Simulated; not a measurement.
# Run report: C₈HCl, single-point calculation

C₈HCl (slab, 10 atoms in the cell), computed with DFT PBE+D3(BJ), scalar-relativistic, plane waves, PAW, PAW set soft_1, no spin polarisation.

The structure derives from an entry of the Crystallography Open Database. Figures and captions count atoms from 1; the log counts them from 0 in places.

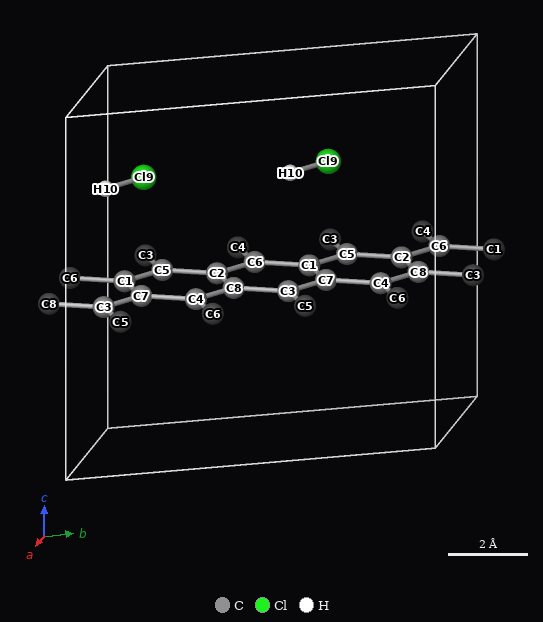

Figure 1. The structure (ball-and-stick view of the 1 × 2 repeat of the cell, with the vacuum cut short, seen slightly off an axis; neighbours outside the cell are drawn fainter; atoms are numbered from 1 in the order of the input). An atom can appear more than once, as a periodic image.

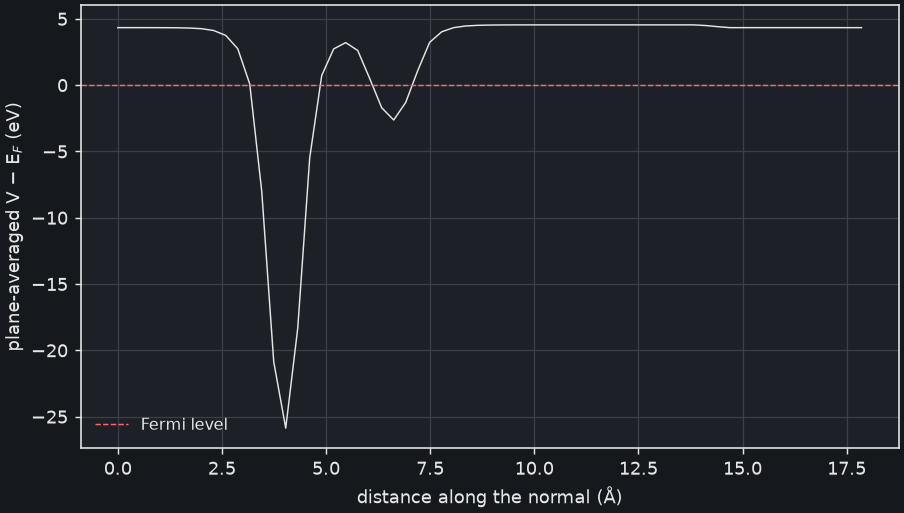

Figure 2. Plane average of the electrostatic potential energy of an electron across the cell, from the Fermi level. The vacuum level lies 4.54 eV above the Fermi level on the upper side and 4.34 eV on the lower.

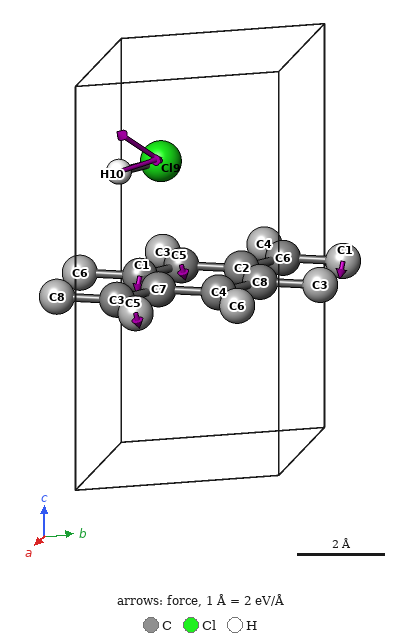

Figure 3. Forces on the atoms as pink arrows (ball-and-stick view of the cell of the calculation, with the vacuum cut short, seen slightly off an axis; neighbours outside the cell are drawn fainter; atoms are numbered from 1 in the order of the input); the smallest are left out. The largest act on Cl9 (3.62 eV/Å); H10 (2.99 eV/Å). The geometry is not a stationary point of this energy.

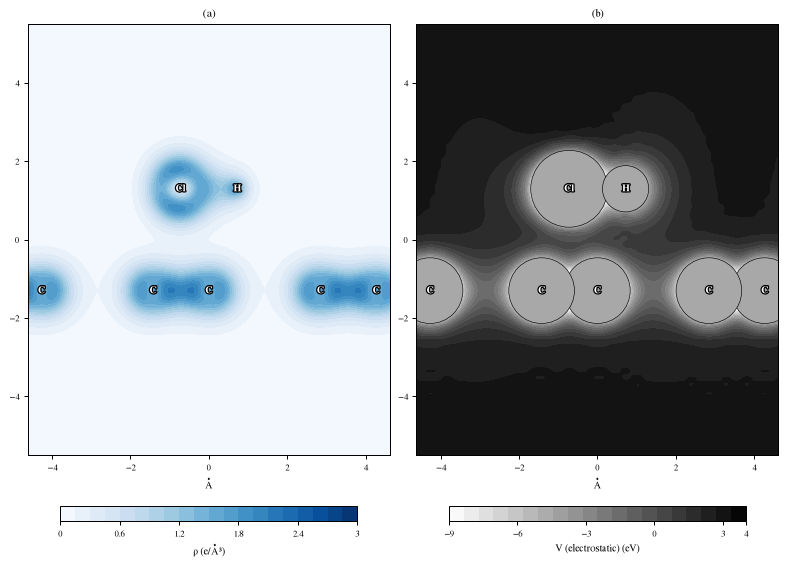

Figure 4. (a) valence electron density; (b) electrostatic potential (local pseudopotential plus Hartree) felt by an electron on the (110) plane of the calculation cell, a cut from vacuum to vacuum. Grey discs, where drawn, cover atomic cores. Atoms in the plane: C, Cl and H. C–C (1.42 Å): the density is about 2 e/Å³ at the midpoint, a local maximum along the line. Cl–H (1.44 Å): the density is about 1.5 e/Å³ at the midpoint, with its minimum of 1.2 e/Å³ about 1.0 Å from Cl. The density dies away to nearly zero in the vacuum. In a PAW calculation such maps are meaningful between the atoms, not at the nuclei.

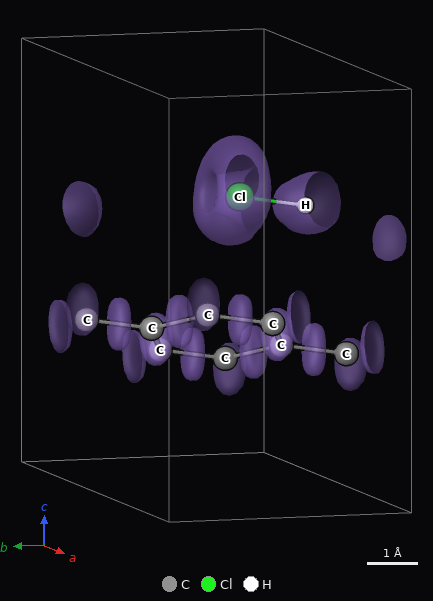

Figure 5. Isosurface of the electron localisation function at 0.85 (purple), seen at an oblique angle. Only the valence region is drawn (cores and ρ < 0.01 e/Å³ removed). Sticks mark near contacts. Along the contacts the grid gives the following. C–C (1.42 Å): the ELF peaks at about 0.95 between the atoms, which marks a shared electron pair. Cl–H (1.44 Å): the ELF climbs to about 1 towards the hydrogen, as it does in any bond to H (a covalent bond by its length).

These pictures come from the run below.

Input
```yaml
crystal:
  lattice:
    - [4.9313048819, 0.0, 0.0]
    - [-2.4656524409, 4.2706353015, 0.0]
    - [0.0, 0.0, 18.0000331942]
  atoms:
    - { symbol: C, position: [0.3333333333, 0.1666666667, 0.2222236565] }
    - { symbol: C, position: [0.3333333333, 0.6666666667, 0.2222236565] }
    - { symbol: C, position: [0.8333333333, 0.1666666667, 0.2222236565] }
    - { symbol: C, position: [0.8333333333, 0.6666666667, 0.2222236565] }
    - { symbol: C, position: [0.1666666667, 0.3333333333, 0.2222218124] }
    - { symbol: C, position: [0.1666666667, 0.8333333333, 0.2222218124] }
    - { symbol: C, position: [0.6666666667, 0.3333333333, 0.2222218124] }
    - { symbol: C, position: [0.6666666667, 0.8333333333, 0.2222218124] }
    - { symbol: Cl, position: [0.2490367417, 0.2509632583, 0.3666678346] }
    - { symbol: H, position: [0.417629925, 0.082370075, 0.3666678346] }
basis:
  ecutwfc: 420
kpoints:
  mp_grid: { grid: [6, 6, 1] }
hamiltonian:
  xc: pbe
  pseudopotentials: { kind: paw, paw: { folder: soft_1 } }
  dispersion: d3bj
scf:
  occupations: { method: gaussian, width: 0.1 }
output:
  forces: true
  eigenvalues: true
  write_density: true
  write_potential: true
  elf: true
  volumetric_format: npy
efield:
  axis: 3
  dipole_correction: true
  ramp_width: 0.04
```

Launch command:
```bash
dft run input.yaml --threads 1 --pin off --max-ram 3072MiB --backend cpu --events-out ev --progress --plain --runs-dir out
```

Output
```
Engine: dft, aarch64-unknown-linux-gnu
Pseudopotentials: kind: paw
Pseudopotential: C, paw, valence charge 4, recommended cutoff 420 eV (normal), [file]
Pseudopotential: Cl, paw, valence charge 7, recommended cutoff 420 eV (normal), [file]
Pseudopotential: H, paw, valence charge 1, recommended cutoff 420 eV (normal), [file]
Functional definition: PBE
  parameter kappa = 0.804
  parameter beta = 0.06672455060314922
  exchange = pbe_x(kappa = kappa, mu = beta*pi^2/3)
  correlation = pbe_c(beta = beta)
Crystal: 10 atoms, lattice volume = 379.077 Å³
Basis set: ecut = 420 eV, 7375 PW (Γ), exchange–correlation on 72×72×250 points (8 copies of the dense FFT grid, shifted against one another)
Bands: 30, of which v1, the nominal top of the filled ones, is band 20 counted from 1 (19 counted from 0)
Symmetry: 2 space group operations
Space group: Cm (ITA 8), of the structure as read, at distance tolerance 7.2e-5 Å
k-points: 13 of 36 (time reversal used)
Non-local potential: C, projectors of the file, l = 0: 2, l = 1: 2, l = 2: 1
Non-local potential: Cl, projectors of the file, l = 0: 2, l = 1: 2, l = 2: 1
Non-local potential: H, projectors of the file, l = 0: 2, l = 1: 1
PAW form: soft (Blöchl's): semilocal exchange-correlation on the pseudo side does not see the compensation charge
PAW one-centre angular grid: C, 110 points (default); XC on 64 Gauss nodes
PAW one-centre angular grid: Cl, 110 points (default); XC on 64 Gauss nodes
PAW one-centre angular grid: H, 110 points (default); XC on 64 Gauss nodes
Initial wavefunctions: pseudopotential atomic-orbital guess
Functional: x = pbe(κ = 0.804, μ = 0.2195149727645171), c = pbe(β = 0.06672455060314922)
SCF iter   1: F=—  HF=-3108.709548 eV  |F-HF|=—  |Δ(HF+E_count)|=         —  Δρ=5.66e-2  dr2=1.16e1  ethr=3.10e-3  p=0.000 e·Å  D=1.85e-6 V/Å  ΔV_dip=-0.00 eV  dr2_dipole=2.19e-2  V_vac-E_F(+/−)=8.12/8.12 eV  ⟨swp⟩=8.4  Hψ=2284  notcnv=0  defer=10
efield: sawtooth ramp at fractional position 0.7744 (placed from the atoms, in the widest stretch of the axis that holds none; the zero of the levels goes with the place), width 0.0400; the density the first Hamiltonian is built on has a dipole p = 0.000 e·Å; the dipole correction subtracts the counter field D = 1.85e-6 V/Å, which shifts the + side's vacuum level by -0.00 eV against the − side's; the planar-averaged density in the ramp window peaks in size at 1.2e-6 e/Å³
preconditioner: auto → Resta (q_TF=auto, 1.875 Å⁻¹)  ε∞=1.6  [insulator: Δε(μ)=0.303 eV  Ē_g=15.258 eV  σ=0.100 eV  W_gap=0.97  n_scr=52 (ndim 8)  ℏωp=12.1 eV  f_vac=0.664  D(μ)=0.13/eV (n_scr^D=0)  ε∞_Penn≈1.6  vacuum switching on, ρ_ref=1.7e-2 e/Å³]
SCF iter   2: F=—  HF=-3104.406134 eV  |F-HF|=—  |Δ(HF+E_count)|=    4.30e0  Δρ=2.37e-2  dr2=1.67e0  ethr=3.10e-3  p=0.088 e·Å  D=4.20e-2 V/Å  ΔV_dip=-0.76 eV  dr2_dipole=7.12e-3  V_vac-E_F(+/−)=5.19/5.95 eV  ⟨swp⟩=3.2  Hψ=891  notcnv=0  defer=64
preconditioner: auto → LDOS  [insulator: Δε(μ)=0.111 eV  Ē_g=14.360 eV  σ=0.100 eV  W_gap=0.57  n_scr=52 (ndim 8)  ℏωp=12.1 eV  f_vac=0.676  D(μ)=0.92/eV (n_scr^D=2)  ε∞_Penn≈1.7  β→1.0]
SCF iter   3: F=—  HF=-3103.829986 eV  |F-HF|=—  |Δ(HF+E_count)|=   5.76e-1  Δρ=3.04e-3  dr2=7.29e-2  ethr=3.10e-3  p=-0.102 e·Å  D=-4.85e-2 V/Å  ΔV_dip=0.87 eV  dr2_dipole=1.37e-2  V_vac-E_F(+/−)=5.03/4.16 eV  ⟨swp⟩=3.4  Hψ=926  notcnv=0  defer=45
SCF iter   4: F=—  HF=-3103.805304 eV  |F-HF|=—  |Δ(HF+E_count)|=   2.47e-2  Δρ=1.04e-3  dr2=4.55e-3  ethr=1.82e-4  p=-0.011 e·Å  D=-5.34e-3 V/Å  ΔV_dip=0.10 eV  dr2_dipole=4.11e-4  V_vac-E_F(+/−)=4.45/4.36 eV  ⟨swp⟩=5.0  Hψ=1006  notcnv=0  defer=42
SCF iter   5: F=—  HF=-3103.804278 eV  |F-HF|=—  |Δ(HF+E_count)|=   1.03e-3  Δρ=2.31e-4  dr2=2.16e-4  ethr=1.14e-5  p=-0.023 e·Å  D=-1.10e-2 V/Å  ΔV_dip=0.20 eV  dr2_dipole=8.27e-6  V_vac-E_F(+/−)=4.54/4.34 eV  ⟨swp⟩=2.9  Hψ=691  notcnv=0  defer=39
SCF iter   6: F=—  HF=-3103.804305 eV  |F-HF|=—  |Δ(HF+E_count)|=   2.62e-5  Δρ=7.74e-5  dr2=2.16e-5  ethr=5.41e-7  p=-0.024 e·Å  D=-1.14e-2 V/Å  ΔV_dip=0.21 eV  dr2_dipole=1.33e-7  V_vac-E_F(+/−)=4.54/4.33 eV  ⟨swp⟩=2.0  Hψ=596  notcnv=0  defer=38
SCF iter   7: F=—  HF=-3103.804203 eV  |F-HF|=—  |Δ(HF+E_count)|=   1.02e-4  Δρ=1.92e-5  dr2=7.44e-7  ethr=5.39e-8  p=-0.024 e·Å  D=-1.16e-2 V/Å  ΔV_dip=0.21 eV  dr2_dipole=5.29e-9  V_vac-E_F(+/−)=4.54/4.33 eV  ⟨swp⟩=2.1  Hψ=608  notcnv=0  defer=38
SCF iter   8: F=—  HF=-3103.804205 eV  |F-HF|=—  |Δ(HF+E_count)|=   2.43e-6  Δρ=6.22e-6  dr2=1.01e-7  ethr=2.50e-10  p=-0.024 e·Å  D=-1.17e-2 V/Å  ΔV_dip=0.21 eV  dr2_dipole=9.30e-11  V_vac-E_F(+/−)=4.54/4.34 eV  ⟨swp⟩=28.3  Hψ=4419  notcnv=0
SCF iter   9: F=-3103.804206 eV  HF=-3103.804206 eV  |F-HF|=4.49e-8  |Δ(HF+E_count)|=   3.69e-7  Δρ=1.06e-6  dr2=2.10e-9  ethr=2.50e-10  p=-0.024 e·Å  D=-1.17e-2 V/Å  ΔV_dip=0.21 eV  dr2_dipole=1.19e-11  V_vac-E_F(+/−)=4.54/4.34 eV  ⟨swp⟩=15.8  Hψ=3090  notcnv=0
SCF 1 converged in 9 iterations: F = -3103.804206 eV  dr2 = 2.10e-9
  greatest PAW one-centre occupation: 0.905 electrons in one spin orbital (limit 2), on the Cl atom at site 8 (counted from 0), in its partial waves of l = 0
WARN: The output density's exchange-correlation potential varies sharply where the density is thin. Do not read a vacuum level from v_tot or v_xc, or from such a field of the output density. On a cell that repeats whose density bears no net charge and no dipole along the vacuum's axis use v_es (v_loc + v_h of the components); under efield.dipole_correction with no amplitude use v_es + v_field, which holds any external_charges[].barrier, or the levels of the report's work_function block, which leave it out; under a non-zero efield.amplitude the vacuum is tilted and has no level; on a cell that repeats and bears such a dipole with no correction it is tilted too, and efield.dipole_correction with no amplitude gives each side of its ramp a level where efield: is served; in a cell that repeats whose density bears a net charge (total_charge, or a fill off its count) it is curved and has none; of a slab under crystal.periodic whose density bears no net charge use v_es, which has a level on each side, short of where the two are joined; of another it falls or rises all the way out and has none; of a slab beside external_charges read slab_vacuum_level instead, which it has where they leave it neutral. The grid or the basis barely resolves most such structure, and the values can differ between equally converged runs; as a rule a tighter scf.convergence.dr2_threshold does not remove it. Where the density itself ripples (under the LDA too) a higher basis.ecutwfc lessens it. The files hold the spikes' plane waves up to the density's cutoff. Files: v_tot_of_output_density and the like, and their columns of v_z.tsv (output.write_potential); v_xc_of_output_density and the like, and their columns of v_comp_z.tsv (output.write_potential_components). Measured: with its Gaussian average of σ = 0.25 Å subtracted twice, the exchange-correlation potential is over 0.1 eV at 496 of the grid points where the equally averaged density (valence and model cores) is under 1e-3 e/Å³, and 0.964 eV at the most among them, at an averaged density of 9.1e-4 e/Å³. The input density's (outcome.potential() and, of a run that writes arrays, v_tot and v_xc) is over 0.1 eV, so measured, at 495 points of its own thin density, 0.964 eV at the most. See output.write_potential in the manual, Limitations
SCF converged after 9 iterations
Free energy (F): -3103.804206 eV
Harris-Foulkes:  -3103.804206 eV  (|F-HF|=4.49e-8)
Internal energy: -3103.799556 eV  (E = F + TS)
E sigma→0 (E₀):  -3103.801881 eV
Entropy (-TS):   -0.004650 eV (-0.465 meV/atom)
Fermi energy:    -1.638249 eV
Dipole field:    D = -0.011655 V/Å  (p = -0.024417 e·Å, saw-weighted, corrected)
Work function:   Φ+ = 4.5449 eV   Φ− = 4.3351 eV
Levels:          The Fermi level and band energies are counted from a zero that moves with the ramp; work functions are not
--- Per-component energies (eV) ---
  E_band       = -420.639926
  E_kinetic    = 872.415921
  E_local      = -14418.789577  (includes V_loc(G=0)·N_el)
  E_nonlocal   = 219.494693
  E_hartree    = 6780.917337
  E_xc         = -490.886784
  E_vxc        = -589.065777  (∫ρ·V_xc dr)
  E_paw        = -1460.329313  (= ΣΔE_a)
  E_vpaw       = -66.168418  (= ΣTr[D̂ρ^β])
  E_aug_tail   = -0.000517  (compensation charges beyond the density's cutoff)
  E_efield     = 0.000142  (sawtooth field / dipole correction)
  E_vefield    = -0.363360  (∫n·V_field dr)
  E_ewald      = 5394.341718
  E_disp       = -0.963176  (pairwise vdW)
  E_smearing   = -0.004650  (= −TS)
  E_closure    = -0.000000  (closes the sum)
  Σ components = -3103.804206   (vs F -3103.804206, Δ=0.00e0)
--- Forces (eV/Å), atoms counted from 1 ---
  atom   1  C      0.21405540    -0.12358494    -0.83924491
  atom   2  C      0.05362510    -0.12815751    -0.12374780
  atom   3  C      0.13780021     0.01763805    -0.12374780
  atom   4  C      0.04073726    -0.02351967     0.05317803
  atom   5  C     -0.24834658     0.14338297    -0.78998459
  atom   6  C     -0.09344774     0.10187646    -0.16811475
  atom   7  C     -0.13495147     0.02998989    -0.16811475
  atom   8  C     -0.02848947     0.01644840     0.06697758
  atom   9  Cl     2.64360024    -1.52628331     1.94837997
  atom  10  H     -2.58457685     1.49220614     0.14436115
  max |Σ_I F_I| component: 5.79e-5 eV/Å
--- Band table (eV; the first three rows and the last of 13) ---
  k-point 0: bands = ["-21.1998", "-18.2410", "-15.9273", "-15.9265", "-15.9129", "-14.9058", "-14.8901", "-14.8864", "-9.4017", "-8.6671", "-8.0706", "-8.0666", "-8.0635", "-5.5866", "-5.3553", "-4.6733", "-4.6699", "-4.0508", "-4.0028", "-3.5678", "-0.5520", "-0.0136", "0.0811", "0.4173", "2.1213", "2.6100", "3.2975", "4.4286", "4.7196", "5.6970"]
  k-point 1: bands = ["-21.0364", "-18.2514", "-17.1704", "-16.3254", "-16.3132", "-14.2332", "-14.2253", "-13.3847", "-9.2294", "-8.6994", "-8.5513", "-8.5434", "-7.9044", "-5.8235", "-5.3500", "-5.3221", "-5.0123", "-4.5830", "-4.0998", "-3.7348", "-0.3204", "0.2932", "0.6285", "1.1157", "2.3338", "2.7888", "3.5002", "4.5998", "4.8582", "5.5157"]
  k-point 2: bands = ["-20.5485", "-18.6719", "-18.1382", "-16.7430", "-16.7227", "-13.0635", "-13.0566", "-11.2819", "-9.7023", "-9.6957", "-8.8835", "-8.5646", "-7.4297", "-6.9704", "-6.6376", "-5.8105", "-5.4036", "-5.1772", "-4.2571", "-3.8605", "0.1886", "0.8405", "1.0465", "2.9607", "3.1870", "3.3201", "4.0780", "4.7438", "5.2076", "5.5816"]
  k-point 12: bands = ["-19.7694", "-19.7132", "-18.1857", "-16.8879", "-16.8583", "-12.1881", "-12.1709", "-10.6185", "-10.6069", "-9.1742", "-9.0778", "-8.9999", "-7.8654", "-7.3397", "-6.6922", "-6.6896", "-5.5613", "-5.4342", "-4.2159", "-3.7524", "0.9430", "1.1238", "1.3868", "3.6063", "3.9135", "3.9731", "4.3449", "4.9332", "5.0944", "5.5158"]
```

Key numbers

| quantity | value |
| --- | --- |
| outcome | converged |
| electrons treated | 40 |
| free energy | −3103.8042 eV |
| work function, top face | 4.54 eV |
| work function, bottom face | 4.34 eV |
| Fermi energy | −1.638 eV |
| gap on the k-point mesh | 0.11 eV |
| work function (upper face) | 4.54 eV |
| largest force (length of the vector) | 3.621 eV/Å |
| hardware | 1 thread of Arm Neoverse V1, 24 GiB of memory available, shared host |
| wall time | 22 s |
| peak memory | 0.51 GiB |

Warnings of the run: the exchange-correlation potential is rough where the density is thin.
